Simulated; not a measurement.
# MnCu₂SnSe₄: which moments are parallel?

MnCu₂SnSe₄ (space group I4̄2m, No. 121). Collinear spins, LDA+U. Arrows show the moments; their direction in space is only a way to draw them. Other atoms are drawn small. Thin lines mark a cell that repeats in the calculation.

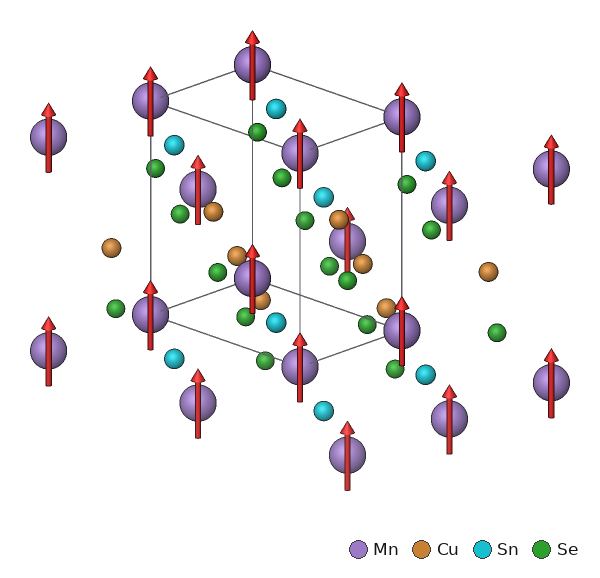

The Mn atoms carry 4.31 μB each, as the program attributes them to the atoms. The cell that ran holds one such atom, so the moments of all Mn atoms are parallel by construction. Whether this order is the lowest in energy takes runs of other orders to tell.

The run (SCF, LDA+U, spin-polarised, MnCu2SnSe4, 8 atoms, k-mesh 6×6×6, cutoff 420 eV) took 90 s on 4 threads of Arm Neoverse V2, shared host.
